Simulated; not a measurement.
# Predicting a coupling of Cr2O3 (Eskolaite) from a short series in U

One exchange coupling of Cr2O3 (Eskolaite) was computed for several values of U. Fit a simple law to all rows but one, and predict the row left out.

Program: an electronic-structure code. Level of theory: PBEsol with U = 3.5 eV on Cr d; plane-wave spin-polarised DFT, collinear, default PAW files, exchange couplings from one run's states. Results are calculated unless marked as measured.

In doubt: couplings from runs with rigid moments are approximate, which bears on exchange couplings and what follows from them; warnings of the run leave room for a lower electronic state (in some of the runs), so energies may not be the lowest and differences between runs may mislead.

## 1. Set-up

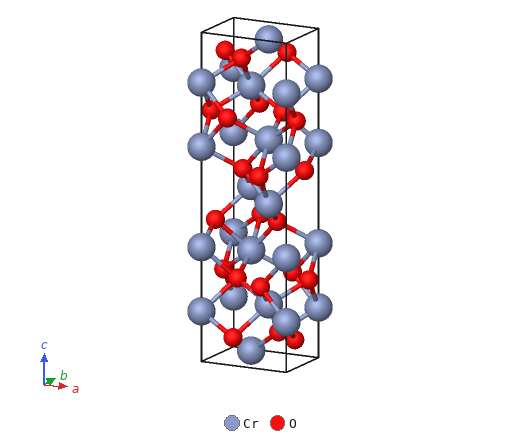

The starting structure, seen slightly off an axis (chromium light blue, oxygen red). This picture shows the conventional cell, with its axes. Some periodic images of atoms are drawn too.

## 2. The reference run

File input.yaml:

```yaml
crystal:
  lattice:
    - [2.4785, 1.4309626422, 4.5307666667]
    - [-2.4785, 1.4309626422, 4.5307666667]
    - [0.0, -2.8619252844, 4.5307666667]
  atoms:
    - { symbol: Cr, position: [0.34748, 0.34748, 0.34748], spin: 2.4 }
    - { symbol: Cr, position: [0.15252, 0.15252, 0.15252], spin: -2.4 }
    - { symbol: Cr, position: [0.65252, 0.65252, 0.65252], spin: -2.4 }
    - { symbol: Cr, position: [0.84748, 0.84748, 0.84748], spin: 2.4 }
    - { symbol: O, position: [0.5558, 0.9442, 0.25] }
    - { symbol: O, position: [0.25, 0.5558, 0.9442] }
    - { symbol: O, position: [0.9442, 0.25, 0.5558] }
    - { symbol: O, position: [0.4442, 0.0558, 0.75] }
    - { symbol: O, position: [0.75, 0.4442, 0.0558] }
    - { symbol: O, position: [0.0558, 0.75, 0.4442] }
magnetization:
  spin_polarized: true
kpoints:
  mp_grid: { grid: [8, 8, 8] }
  band_path:
    path:
      - [0.0, 0.0, 0.0]
      - [-0.5, -0.5, -0.5]
      - [-0.5, -0.2331667117, -0.7668332883]
      - [-0.2331667117, 0.2331667117, -0.5]
      - [0.0, 0.0, -0.5]
      - [0.0, 0.0, 0.0]
      - [0.0, 0.3665833558, -0.3665833558]
    npoints: 11
hamiltonian:
  xc: pbesol
  hubbard:
    sites: [{ species: Cr, l: d, u_eff: 3.5, starting_ns: occupation_matrices }]
    projectors: ortho-atomic
scf:
  occupations: { method: fermi_dirac, width: 0.02 }
  lower_state_search: "off"
output:
  write_bands: true
  eigenstates:
    nscf_kmesh: { grid: [8, 8, 8] }
    top_band: c92
    exchange_couplings: { magnetic: [{ species: Cr }], moments: rigid }
checkpoint:
  read: ground.run
```

Started as:

```bash
dft run input.yaml --threads 8 --pin off --max-ram 15360MiB --backend cpu --events-out ev --progress --plain --runs-dir out
```

Numbers of over 12 decimals in the logs are rounded to 6 here.

The program printed:

```text
[...]
k-point 1 ↑: bands = [... 42 lower, 10.3794, 10.8633, 10.9468, 11.0297, 14.1887, 14.2537, 15.3895, 15.4226, ... 11 higher]
  k-point 2 ↑: bands = [... 42 lower, 10.3465, 10.7616, 10.9865, 11.1320, 14.2264, 14.4188, 15.2810, 15.3112, ... 11 higher]
  k-point 64 ↓: bands = [... 42 lower, 10.6437, 10.6437, 10.6437, 10.6437, 14.5973, 14.5973, 14.5973, 14.5973, ... 11 higher]
Occupation matrices written to <dir>
[key lines of the parts left out:]
SCF converged after 12 iterations
Magnetization: 0.0000 μB (46.0000 up, 46.0000 down)
Free energy (F): -16758.104302 eV
Fermi energy:    12.607695 eV
```

The job ended after 81 s (8 threads of Arm Neoverse V2, shared host; peak memory 1.9 GiB).

The state is antiferromagnetic, the couplings are taken by the formula for rigid moments, and E = −Σ J_ij e_i·e_j over ordered pairs of unit vectors. The series follows the Cr–Cr pairs at 2.65 Å that are the strongest in this run. The other runs read the same saved state with another U_eff and converge it again.

## 3. The series

| U (eV) | J (meV) | mean-field temperature (K) | largest moment (μB) | cheapest rotation on the mesh | gap |
| --- | --- | --- | --- | --- | --- |
| 0 | -14.78 | 502 | 2.22 | not negative | open |
| 2.1 | ? | ? | ? | ? | ? |
| 3.5 | -6.069 | 243 | 2.40 | not negative | open |
| 4.9 | -4.043 | 186 | 2.44 | not negative | open |

The cheapest rotation is the lowest energy of a small turn of the moments; a negative one marks a state that is not the lowest by its couplings. Wanted: J at U = 2.1 eV.

## 4. The fit

As a first guess: antiferromagnetic exchange by virtual hops, direct or through an anion, goes as t²/(U + Δ) in its simplest form, with a hopping t and an offset Δ that U does not change. Then 1/|J| is a straight line in U: 1/|J| = a + b U.

| x = U | y = 1/\|J\| | x − x̄ | y − ȳ | fit |
| --- | --- | --- | --- | --- |
| 0 | 0.06766 | -2.80 | -0.0923 | 0.06205 |
| 3.5 | 0.1648 | 0.700 | 0.00485 | 0.1844 |
| 4.9 | 0.2473 | 2.1 | 0.0874 | 0.2333 |

With x̄ = 2.800 and ȳ = 0.1599, least squares gives b = Σ(x − x̄)(y − ȳ)/Σ(x − x̄)² = 0.03495 and a = ȳ − b x̄ = 0.06205. At x = 2.1 the line gives y = 0.1355, so J = -7.38 meV.

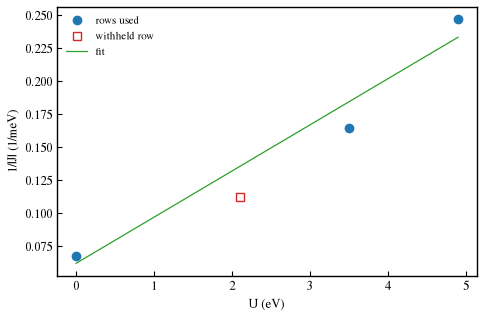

The straight-line fit, with the withheld run beside it.

## 5. Results

| Quantity | Value |
| --- | --- |
| J predicted by the fit | -7.38 meV |
| J of the withheld run | -8.89 meV |
| mean-field temperature of the withheld run | 323 K |
| largest moment of the withheld run | 2.35 μB |
| its cheapest rotation and gap | not negative, open |

The fit predicts -7.38 meV, and the withheld run gave -8.89 meV: a miss of 17 %. The line holds the rows used within 11 % of J, so the simple law is only rough over this range. No offset Δ is read from this fit. In 1 of the 4 runs the program gave no Tyablikov temperature (mean unsettled). At constrained moments the reference run gives -5.83 meV for these pairs.

Caveats: Couplings at rigid moments can miss size and sign. Temperatures are mean-field values for classical spins, which lie above the model's own transition. Against total energies, these couplings put the other orders at 31 meV («antiferro ++−−», self-consistent 34), 30 meV («ferro ++++», self-consistent 35), 34 meV («antiferro q=(0,1/2,1/2) +−−+−++−», self-consistent 37) and 35 meV («antiferro q=(0,0,1/2) +−+−+−+−», self-consistent 40) a magnetic atom above «antiferro +−−+» (free energies at a smearing of 0.02 eV; pairs out to 7.9 Å, the last 1 Å of which moves the sums by up to 0.41 meV; q in fractions of the reciprocal vectors of the smallest cell). The cell is a database entry; whether it is the phase that this substance takes at low temperature was not checked, so the results belong to this structure alone. The program's own search for lower states was off in the run that this rests on.

[Logs and program files are shortened in this print: banners, set-up blocks, solver, clock and traceback lines can be left out without a mark of their own.]

[Logs are printed without paths, hosts, clocks, repeated set-up lines and the standing remarks that a program may print on its own settings, such as how far it seeks lower states.]

[Hosts, paths, dates, database ids (printed as entryN), source tags and the programs' standing remarks are cut or masked in the printed files.]

[Where a cell is said to come from a database of computed structures, the database is the Materials Project.]
